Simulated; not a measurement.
# Sr2TaGaO6 (I4/m): band gap by G0W0 on r2SCAN, part 2 of 2

Aim: the quasiparticle gap of Sr2TaGaO6 (I4/m), starting from r2SCAN.

r2SCAN, then G0W0 on it, plane waves, PAW. Known limits of the many-body steps: finite bands, screening cutoff and k mesh; no spin-orbit coupling in G0W0; d shells not analysed.

So far. Step 2 (Bands along the symmetry lines): Over mesh and path the gap is 4.569 eV, direct, at k = Γ.

In doubt: masses and optical values from hybrid runs of this build are listed as unsure (in some of the runs), which bears on the screening that GW takes from such a start.

## Step 3: The quasiparticle correction

G0W0 replaces the xc potential by a self-energy built once from the orbitals of the start. Levels are corrected in the window of bands that the input names, at points of the mesh.

This step: G0W0 on r2SCAN, plane waves, PAW; PAW set soft_1.

Contents of input.yaml:

```yaml
crystal:
  lattice:
    - [-2.787695, 2.787695, 3.94745]
    - [2.787695, -2.787695, 3.94745]
    - [2.787695, 2.787695, -3.94745]
  atoms:
    - { symbol: Sr, position: [0.75, 0.25, 0.5] }
    - { symbol: Sr, position: [0.25, 0.75, 0.5] }
    - { symbol: Ta, position: [0.5, 0.5, 0.0] }
    - { symbol: Ga, position: [0.0, 0.0, 0.0] }
    - { symbol: O, position: [0.2499, 0.2499, 0.0] }
    - { symbol: O, position: [0.7501, 0.7501, 0.0] }
    - { symbol: O, position: [0.2327, 0.2671, 0.4998] }
    - { symbol: O, position: [0.2671, 0.7673, 0.0344] }
    - { symbol: O, position: [0.7673, 0.7329, 0.5002] }
    - { symbol: O, position: [0.7329, 0.2327, 0.9656] }
kpoints:
  mp_grid: { grid: [4, 4, 4] }
hamiltonian:
  xc: r2scan
  pseudopotentials: { kind: paw, paw: { folder: soft_1 } }
scf:
  occupations: { method: fixed }
gw:
  n_empty_bands: 563
  ecut_chi: 160.0
  qp_bands: [v3, c3]
  qp_kpoints: band_edges
  screening: { model: contour_deformation }
```

Launch:

```sh
$ dft run input.yaml --threads 2 --pin off --max-ram 92160MiB --backend cuda --events-out ev --progress --plain --runs-dir out --devices 1 --max-vram 13GiB
```

Numbers of over 12 decimals in the logs are rounded to 6 here.

The program printed:

```text
GPUs: using 1 of 1 available (devices: 1).
[...]
GPU FFT provider: cuFFT
GPU libraries: cuBLAS 13.8.2, cuFFT 12.4.0, cuSOLVER 12.3.4
Crystal: 10 atoms, lattice volume = 122.706 Å³
Basis set: ecut = 500 eV, 3119 PW (Γ), exchange–correlation on 180×180×180 points (64 copies of the dense FFT grid, shifted against one another)
Bands: 51, of which v1, the nominal top of the filled ones, is band 41 counted from 1 (40 counted from 0)
Symmetry: 8 space group operations
[...]
k-points: 14 of 64
[...]
GPU buffer pool allocated for 91125 grid points (all kernels)
[...]
SCF iter   1: F=—  HF=-24271.971265 eV  |F-HF|=—  |Δ(HF+E_count)|=         —  Δρ=7.09e-2  dr2=3.99e0  dr2_τ=5.44e-1  ethr=3.10e-3  ⟨swp⟩=5.6  Hψ=2735  notcnv=0  defer=98
[...]
SCF iter   9: F=-24272.170616 eV  HF=-24272.170616 eV  |F-HF|=6.30e-9  |Δ(HF+E_count)|=   2.08e-7  Δρ=6.26e-6  dr2=3.13e-8  dr2_τ=5.28e-9  ethr=1.22e-10  ⟨swp⟩=15.7  Hψ=3806  notcnv=0
SCF 1 converged in 9 iterations: F = -24272.170616 eV  dr2 = 3.13e-8
[...]
NSCF: frozen V_eff on 14 k-points
the band table was solved once the SCF had ended and its energy, with any forces and stress, was formed, with the checks that follow a solve (3035 applications of the Hamiltonian). They found nothing against the state; the energy, forces and stress were not computed again (output.eigenvalues in the input reference)
[...]
G₀W₀ screening: q 1/14
[... further progress lines ...]
[...]
SCF converged after 9 iterations
Free energy (F): -24272.170616 eV
[...]
Internal energy: -24272.170616 eV  (E = F + TS)
E sigma→0 (E₀):  -24272.170616 eV
Fermi energy:    9.653866 eV
[...]
--- Band table (eV; the first three rows and the last of 14) ---
  k-point 0: bands = [... 37 lower, 9.0755, 9.5762, 9.6539, 9.6539, 14.2228, 14.2228, 14.2507, 15.6782, ... 6 higher]
  k-point 1: bands = [... 37 lower, 8.7698, 9.1022, 9.1144, 9.6252, 14.3020, 14.7875, 14.8027, 16.4690, ... 6 higher]
  k-point 2: bands = [... 37 lower, 8.2142, 8.6903, 8.6937, 9.5917, 14.3948, 15.0896, 15.3724, 15.8450, ... 6 higher]
  k-point 13: bands = [... 37 lower, 8.1344, 8.7274, 8.7274, 9.5658, 14.4073, 15.3806, 15.3806, 15.5896, ... 6 higher]
--- G₀W₀: contour deformation, 6 samples at zero and on the imaginary axis and 1 off it, 64 q-points, 563 empty bands' worth ---
  eigenvalues of the whole cell's RPA ε∞ on this k-mesh (on a slab, of 1 + 4πα/V) = 3.8817, 3.8817, 3.8948; static W/v taken at q = 0 is 0.257331
  bands read: the sum over 604 bands ends inside a degenerate multiplet in 1 slot, whose members it reads at an even weight; the widest, k=9: bands 604 to 605 (counted from 1) at 1/2 each
  gw.qp_kpoints: band_edges: 14 of 14 stored k-points solved, in 1 pass; an edge of the gap read off the rows below is read off those points alone
    ik  band        ε_KS         Σx   Σc(E_QP)       V_xc       Z   E_QP_lin       E_QP  E_QP is
     0    39      9.5762   -26.0455     4.3247   -21.2210  0.7695     9.0736     9.0764  root
     0    40      9.6539   -26.2062     4.3364   -21.3844  0.7694     9.1658     9.1684  root
     0    41      9.6539   -26.2062     4.3364   -21.3844  0.7694     9.1658     9.1684  root
     0    42     14.2228   -13.2300    -4.4734   -18.6440  0.8161    15.1709    15.1633  root
     0    43     14.2228   -13.2300    -4.4734   -18.6440  0.8161    15.1709    15.1633  root
     0    44     14.2507   -13.2719    -4.4865   -18.7023  0.8156    15.2022    15.1945  root
     1    39      9.1022   -25.7918     4.3397   -20.9034  0.7689     8.5500     8.5536  root
     1    40      9.1144   -25.8297     4.3409   -20.9406  0.7690     8.5627     8.5663  root
     1    41      9.6252   -26.1452     4.3353   -21.3184  0.7693     9.1311     9.1337  root
     1    42     14.3020   -13.2684    -4.6015   -18.8169  0.8150    15.2570    15.2490  root
     1    43     14.7875   -14.4139    -4.5197   -19.9868  0.8046    15.8514    15.8407  root
     1    44     14.8027   -14.4040    -4.5253   -19.9850  0.8044    15.8692    15.8584  root
     2    39      8.6903   -25.8404     4.2892   -20.9895  0.7701     8.1249     8.1286  root
     2    40      8.6937   -25.8313     4.2841   -20.9863  0.7701     8.1291     8.1329  root
     2    41      9.5917   -26.0711     4.3319   -21.2409  0.7693     9.0906     9.0933  root
     2    42     14.3948   -13.3928    -4.7337   -19.0860  0.8132    15.3629    15.3542  root
     2    43     15.0896   -14.8707    -4.5568   -20.5334  0.8081    16.2069    16.1954  root
     2    44     15.3724   -15.4384    -4.6991   -21.3012  0.7926    16.5511    16.5361  root
     3    39      9.2668   -25.7845     4.3284   -20.9206  0.7690     8.7280     8.7314  root
     3    40      9.2986   -25.8077     4.3310   -20.9450  0.7690     8.7637     8.7670  root
     3    41      9.4537   -26.0142     4.3598   -21.1435  0.7684     8.9398     8.9428  root
     3    42     14.4406   -13.5909    -4.5511   -19.1138  0.8123    15.4208    15.4123  root
     3    43     14.4867   -13.5265    -4.5179   -19.0264  0.8120    15.4775    15.4688  root
     3    44     14.5201   -13.5644    -4.5156   -19.0701  0.8114    15.5191    15.5102  root
     4    39      8.7583   -25.8431     4.3797   -20.8666  0.7686     8.1572     8.1616  root
     4    40      8.9220   -26.5143     4.2667   -21.6993  0.7734     8.3702     8.3736  root
     4    41      9.3751   -25.8875     4.3524   -21.0102  0.7685     8.8470     8.8501  root
     4    42     14.5465   -13.6179    -4.6683   -19.2734  0.8107    15.5429    15.5337  root
     4    43     15.0047   -14.6431    -4.6030   -20.3314  0.8013    16.1020    16.0900  root
     4    44     15.0526   -14.6874    -4.6239   -20.4031  0.8003    16.1567    16.1444  root
     5    39      8.6654   -25.6035     4.3832   -20.6189  0.7669     8.0596     8.0641  root
     5    40      8.9361   -26.6276     4.2608   -21.8187  0.7741     8.3847     8.3881  root
     5    41      9.3776   -25.8944     4.3525   -21.0177  0.7684     8.8502     8.8533  root
     5    42     14.5462   -13.6272    -4.6596   -19.2747  0.8108    15.5432    15.5340  root
     5    43     14.9794   -14.6580    -4.6111   -20.3485  0.8017    16.0707    16.0589  root
     5    44     15.0552   -14.5981    -4.6197   -20.3096  0.8006    16.1594    16.1471  root
     6    39      9.0883   -25.7362     4.4404   -20.7394  0.7664     8.5282     8.5319  root
     6    40      9.2023   -27.4291     4.2108   -22.6927  0.7779     8.6738     8.6767  root
     6    41      9.2282   -27.3141     4.2157   -22.5730  0.7774     8.7000     8.7029  root
     6    42     14.6091   -13.7190    -4.6342   -19.3435  0.8099    15.6087    15.5995  root
[...]
12    39      8.4850   -26.5441     4.2305   -21.7239  0.7734     7.8911     7.8952  root
    12    40      9.1168   -25.6773     4.3664   -20.7511  0.7679     8.5531     8.5569  root
    12    41      9.1366   -25.7758     4.3634   -20.8534  0.7683     8.5740     8.5777  root
    12    42     14.8039   -14.2020    -4.6527   -19.8950  0.8053    15.8548    15.8441  root
    12    43     14.8296   -14.1797    -4.6680   -19.8897  0.8050    15.8824    15.8716  root
    12    44     15.3758   -15.4584    -4.6976   -21.3206  0.7925    16.5555    16.5404  root
    13    39      8.7274   -25.8438     4.2868   -20.9986  0.7700     8.1652     8.1689  root
    13    40      8.7274   -25.8438     4.2868   -20.9986  0.7700     8.1652     8.1689  root
    13    41      9.5658   -26.0656     4.3245   -21.2391  0.7694     9.0609     9.0637  root
    13    42     14.4073   -13.4338    -4.7362   -19.1319  0.8128    15.3779    15.3692  root
    13    43     15.3806   -15.4790    -4.7001   -21.3446  0.7923    16.5613    16.5461  root
    13    44     15.3806   -15.4790    -4.7001   -21.3446  0.7923    16.5613    16.5461  root
```

Run time: 97 s. Hardware: 1 × NVIDIA H100 80GB HBM3 (shared by 6 runs) with 2 threads of AMD EPYC 7R13 (Zen 3), shared host; peak memory 2.5 GiB.

Numbers from this step:

```
bands summed                                    : 604
RPA ε∞ on this mesh (eigenvalues)               : 3.882, 3.882, 3.895
plane waves in the screening matrix             : 537
q-points in the mesh                            : 64
G0W0 gap over the corrected points              : 5.995 eV
k of the valence top                            : 0, 0, 0
k of the conduction bottom                      : 0, 0, 0
starting gap on the mesh                        : 4.569 eV
Z at the valence top                            : 0.7694
Z at the conduction bottom                      : 0.8161
least direct G0W0 gap over the corrected points : 5.995 eV
```

Over all 14 irreducible mesh points the G0W0 gap is 5.995 eV, direct, at k = Γ. The r2SCAN gap of this run on the mesh is 4.569 eV. The two states that bound the G0W0 gap lie that far apart at the start, so the correction of the gap is 5.995 − 4.569 = +1.426 eV. The start of this run differs from the step before in mesh (6×6×6 and 4×4×4).

Labels follow the order of the start: v1 is the top filled band, c1 the lowest empty one; levels that stay degenerate share a row, the window can cut a multiplet, doubted levels are not marked in this list, bands outside the window were not corrected, and the list may be a part of the corrected levels. Levels before and after the correction, in eV, zero at the valence-band top of each column:

```tsv
	conduction bottom	valence top
Kohn-Sham	4.57	0.00
G0W0	5.99	0.00
```

```tsv
	level	occupation	energy (eV)
Kohn-Sham	Γ v3	2	-0.078
Kohn-Sham	Γ v2-v1	2	0.000
Kohn-Sham	Γ c1-c2	0	4.569
Kohn-Sham	Γ c3	0	4.597
G0W0	Γ v3	2	-0.092
G0W0	Γ v2-v1	2	0.000
G0W0	Γ c1-c2	0	5.995
G0W0	Γ c3	0	6.026
```

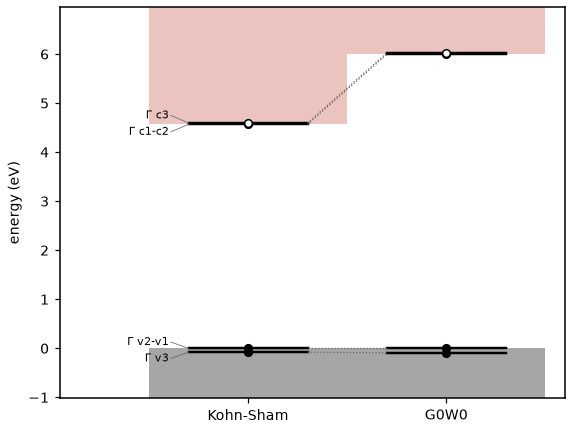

Levels before and after the correction. Shaded: valence and conduction bands. Filled marks are occupied levels, open marks empty ones.

The parts of the quasiparticle energy for the two states that bound the G0W0 gap, in eV on the run's own scale (QP = start + Σx + Σc − Vxc, with Σc at the quasiparticle energy):

```tsv
edge	k	band	start	Σx	Σc	Vxc	Z	QP
valence top	Γ	40	9.654	−26.206	4.336	−21.384	0.769	9.168
conduction bottom	Γ	42	14.223	−13.230	−4.473	−18.644	0.816	15.163
```

## Step 4: Spin-orbit coupling in r2SCAN

This run has two-component orbitals with spin-orbit coupling.

This step: DFT, r2SCAN with spin-orbit coupling, plane waves, PAW; PAW set soft_1.

input.yaml, as its differences from that of step 3:

```diff
@@ -17,13 +17,30 @@
 kpoints:
-  mp_grid: { grid: [4, 4, 4] }
+  mp_grid: { grid: [6, 6, 6] }
+  band_path:
+    path:
+      - [0.0, 0.0, 0.0]
+      - [0.0, 0.0, 0.5]
+      - [0.25, 0.25, 0.25]
+      - [0.0, 0.5, 0.0]
+      - [0.5, 0.5, -0.5]
+      - [0.37468013, 0.62531987, -0.37468013]
+      - [-0.37468013, 0.37468013, 0.37468013]
+      - [-0.24936026, 0.24936026, 0.5]
+    npoints: 1
 hamiltonian:
   xc: r2scan
-  pseudopotentials: { kind: paw, paw: { folder: soft_1 } }
+  pseudopotentials: { kind: paw_fr, paw: { folder: soft_1 } }
 scf:
   occupations: { method: fixed }
-gw:
-  n_empty_bands: 563
-  ecut_chi: 160.0
-  qp_bands: [v3, c3]
-  qp_kpoints: band_edges
-  screening: { model: contour_deformation }
+  n_extra_bands: 14
+magnetization:
+  noncollinear: true
+  spin_orbit: true
+output:
+  eigenvalues: true
+  forces: true
+  stress: true
+  write_density: true
+  write_potential: true
+  elf: true
+  volumetric_format: npy
```

The program printed:

```text
[...]
GPUs: using 1 of 1 available (devices: 1).
[...]
non-collinear run that drives no moment, with spin-orbit: no starting moment large enough to seed its density (crystal.atoms[].spin), no starting occupations that ask for one, no magnetisation constraint and no magnetic field, so the semilocal B_xc is pinned to zero
[...]
GPU FFT provider: cuFFT
GPU libraries: cuBLAS 13.8.2, cuFFT 12.4.0, cuSOLVER 12.3.4
Crystal: 10 atoms, lattice volume = 122.706 Å³
Basis set: ecut = 500 eV, 3119 PW (Γ), exchange–correlation on 180×180×180 points (64 copies of the dense FFT grid, shifted against one another)
Bands: 96, of which v1, the nominal top of the filled ones, is band 82 counted from 1 (81 counted from 0)
Symmetry: 8 space group operations + 8 with time reversal
[...]
k-points: 36 of 216
Projection manifold: j_resolved (fully-relativistic pseudo-atomic orbitals)
[...]
GPU buffer pool allocated for 91125 grid points (all kernels)
[...]
SCF iter   1: F=—  HF=-24236.617034 eV  |F-HF|=—  |Δ(HF+E_count)|=         —  Δρ=7.09e-2  dr2=4.02e0  dr2_τ=1.39e-1  dr2_m=0.00e0 (ungated)  ethr=3.10e-3  |M|=0.00e0 ∫|m|=0.00e0 μB  |m|>n=0.0e0 m-floor=0.0e0 τ_xc=0.0e0  β_m=0.30  ⟨swp⟩=6.6  Hψ=7622  notcnv=0  defer=356
[...]
spin=Noncollinear: Resta preconditioning applied to the charge; magnetization (m_x, m_y, m_z) channels mix plain (no charge-response kernel on spin).
[...]
site 7: m = (+0.0000, +0.0000, +0.0000) μB, |m| = 0.0000 μB  (R = 0.81 Å)
  site 8: m = (+0.0000, +0.0000, +0.0000) μB, |m| = 0.0000 μB  (R = 0.81 Å)
  site 9: m = (+0.0000, +0.0000, +0.0000) μB, |m| = 0.0000 μB  (R = 0.81 Å)
Free energy (F): -24236.803051 eV
[...]
Internal energy: -24236.803051 eV  (E = F + TS)
E sigma→0 (E₀):  -24236.803051 eV
Fermi energy:    9.654504 eV
[...]
--- Forces (eV/Å), atoms counted from 1 ---
  atom   1  Sr     0.00000000     0.00000000     0.00000000
  atom   2  Sr     0.00000000     0.00000000     0.00000000
  atom   3  Ta    -0.00000000    -0.00000000     0.00000000
  atom   4  Ga    -0.00000000     0.00000000     0.00000000
  atom   5  O      0.00000000    -0.00000000     0.01189414
  atom   6  O      0.00000000    -0.00000000    -0.01189414
  atom   7  O      0.04807652    -0.00608574     0.00000000
  atom   8  O      0.00608574     0.04807652    -0.00000000
  atom   9  O     -0.04807652     0.00608574     0.00000000
  atom  10  O     -0.00608574    -0.04807652     0.00000000
  max |Σ_I F_I| component: 6.94e-18 eV/Å
--- Stress (GPa, compression-positive) ---
       -0.160984       0.000002       0.000000
       -0.000002      -0.160984       0.000000
        0.000000       0.000000       0.190689
  P = ⅓ Tr σ = -0.0438 GPa (-0.438 kbar)
--- Band table (eV; the first three rows and the last of 36) ---
  k-point 0: bands = [... 78 lower, 9.6432, 9.6432, 9.6545, 9.6545, 14.1126, 14.1126, 14.1300, 14.1300, ... 10 higher]
  k-point 1: bands = [... 78 lower, 9.3718, 9.3718, 9.6352, 9.6352, 14.2022, 14.2022, 14.4028, 14.4028, ... 10 higher]
  k-point 2: bands = [... 78 lower, 8.9095, 8.9095, 9.6033, 9.6033, 14.3168, 14.3168, 14.8971, 14.8971, ... 10 higher]
  k-point 35: bands = [... 78 lower, 8.7603, 8.7603, 9.5603, 9.5603, 14.3842, 14.3842, 15.1417, 15.1417, ... 10 higher]
[key lines of the parts left out:]
SCF converged after 9 iterations
Magnetization: |M| = 0.0000 μB,  M = (+0.0000, +0.0000, +0.0000) μB
```

Elapsed: 15 s, on 1 × NVIDIA H100 80GB HBM3 (shared by 6 runs) with 2 threads; peak memory 1.7 GiB; 18 s of CPU time.

Numbers from this step:

```yaml
pressure: -0.04376 GPa
gap: 4.458 eV
valence_top_at: Γ
conduction_bottom_at: Γ
least_direct_gap: 4.458 eV
```

Over mesh and listed points the gap is 4.458 eV, direct, at k = Γ. r2SCAN+SOC against r2SCAN: 4.458 − 4.569 = −0.111 eV, with the same mesh, set of files (read in its fully relativistic form for the spin-orbit run) and cutoff, and both edges at the same k points. The spin-orbit run sees mesh and listed points alone, so its gap is an upper bound: the coupling can move an edge off these points, and the change over the zone, its sign included where it is small, is not known.

## Step 5: The runs together

Each gap is the least one over the points named; times are wall times on shared hosts, not benchmarks. A G0W0 time includes the run's own self-consistent start. Runs with listed points see these and the mesh alone, so an edge that moves elsewhere is missed. Rows marked * are further runs, not shown as steps, whose inputs differ from the G0W0 step on the same start in the columns given; solver thresholds can differ too.

```tsv
level	mesh	files, cutoff	bands summed, screening	points	gap (eV)	valence top	conduction bottom	least direct gap (eV)	time
r2SCAN	6×6×6	soft_1 PAW, 500 eV	-	mesh and path	4.569	Γ	Γ	4.569	20 s
r2SCAN+SOC	6×6×6	soft_1 PAW, 500 eV	-	mesh and listed points	4.458	Γ	Γ	4.458	15 s
G0W0@r2SCAN*	4×4×4	soft_1 PAW, 500 eV	133, 48 eV	all 14 irreducible mesh points	6.104	Γ	Γ	6.104	26 s
G0W0@r2SCAN*	4×4×4	soft_1 PAW, 500 eV	303, 96 eV	all 14 irreducible mesh points	5.944	Γ	Γ	5.944	27 s
G0W0@r2SCAN	4×4×4	soft_1 PAW, 500 eV	604, 160 eV	all 14 irreducible mesh points	5.995	Γ	Γ	5.995	97 s
G0W0@r2SCAN*	2×2×2	soft_1 PAW, 500 eV	303, 96 eV	all 4 irreducible mesh points	5.870	Γ	Γ	5.870	13 s
G0W0@r2SCAN*	4×4×4	soft_1 PAW, 500 eV	303, 96 eV, plasmon pole	all 14 irreducible mesh points	5.953	Γ	Γ	5.953	78 s
```

## Step 6: Results

- r2SCAN gap over mesh and path: 4.569 eV, direct, at k = Γ
- G0W0@r2SCAN gap over all 14 irreducible mesh points: 5.995 eV, direct, at k = Γ
- r2SCAN+SOC gap over mesh and listed points: 4.458 eV
- GW settings: 4×4×4 mesh, 563 empty bands, screening to 160 eV, PAW set soft_1 files
- known limits: finite bands, screening cutoff and k mesh; no spin-orbit coupling in G0W0; d shells not analysed

What this shows: Over all 14 irreducible mesh points the G0W0 gap is 5.995 eV, direct, at k = Γ. The r2SCAN gap of this run on the mesh is 4.569 eV. The two states that bound the G0W0 gap lie that far apart at the start, so the correction of the gap is 5.995 − 4.569 = +1.426 eV. The valence state moves by 9.168 − 9.654 = −0.486 eV and the conduction state by 15.163 − 14.223 = +0.940 eV, on the run's own scale; with 133 bands the edge states move by −0.033 and +1.502 eV, so the split between the edges depends on the bands and cutoff. Both edges that r2SCAN shows over mesh and path lie at k points where levels were corrected. Levels at other points were not corrected, so a lower G0W0 gap elsewhere in the zone is not ruled out. From 133 bands and 48 eV to 604 bands and 160 eV the gap moves by 5.995 − 6.104 = −0.109 eV (rung by rung 6.104, 5.944, 5.995 eV); bands and screening cutoff rise together, so their parts are not told apart. The gap turns back along the series (6.104, 5.944, 5.995 eV), so no line is drawn and the limit is not known. With the 2×2×2 mesh in place of the 4×4×4 mesh and all else as in the G0W0@r2SCAN row with 303 bands, the gap differs by 5.870 − 5.944 = −0.074 eV, and that of the start by 4.526 − 4.569 = −0.043 eV. With the plasmon pole model in place of the contour deformation model and all else as in the G0W0@r2SCAN row with 303 bands, the gap differs by 5.953 − 5.944 = +0.009 eV. G0W0 on other starts in this series, not shown as steps and not all at these settings: 6.300 eV on HSE06 (4×4×4, soft_1 PAW, 303 bands, 96 eV) and 6.514 eV on PBE0 (4×4×4, soft_1 PAW, 303 bands, 96 eV). r2SCAN+SOC against r2SCAN: 4.458 − 4.569 = −0.111 eV, with the same mesh, set of files (read in its fully relativistic form for the spin-orbit run) and cutoff, and both edges at the same k points. The spin-orbit run sees mesh and listed points alone, so its gap is an upper bound: the coupling can move an edge off these points, and the change over the zone, its sign included where it is small, is not known. What spin-orbit coupling does to the G0W0 levels was not computed, so no sum with the G0W0 gap is formed. The G0W0 runs are scalar-relativistic. One-shot GW is known to converge slowly in bands for compounds with shallow d shells. The cell holds Ga; the filling of the d shell and its place against the gap were not analysed here. G0W0@r2SCAN runs of this series with other atomic data on the same mesh, not shown as steps, give 5.930 eV (hard PAW, 1300 eV, 314 bands, screening to 96 eV; the table's row with the same empty bands and screening cutoff has 5.944 eV); where bands and cutoffs differ too, the part of the files is not isolated.

[Paths, hosts, dates, memory and timing lines, banners, echoed tables and standing remarks are left out of the program output.]

[Logs are printed without paths, hosts, clocks, repeated set-up lines and the standing remarks that a program may print on its own settings, such as how far it seeks lower states.]

[Runs of the session that timed out or met a known fault of the program may be left out.]

[Cells called generated may have been cut or substituted from an entry of the Crystallography Open Database or the Materials Project.]

[Hosts, paths, dates, database ids (printed as entryN), source tags and the programs' standing remarks are cut or masked in the printed files.]

[Where an RPA ε∞ is given, it is that of the G0W0 mesh and is not shown converged in it. Names of k-points follow the symmetry that the program found, which can be lower than the space group named. Band edges on a path are those of the sampled points; other points can move an edge, and change direct to indirect where valleys lie close.]

[Hybrid gaps are those of their k-mesh and are not shown converged in it.]
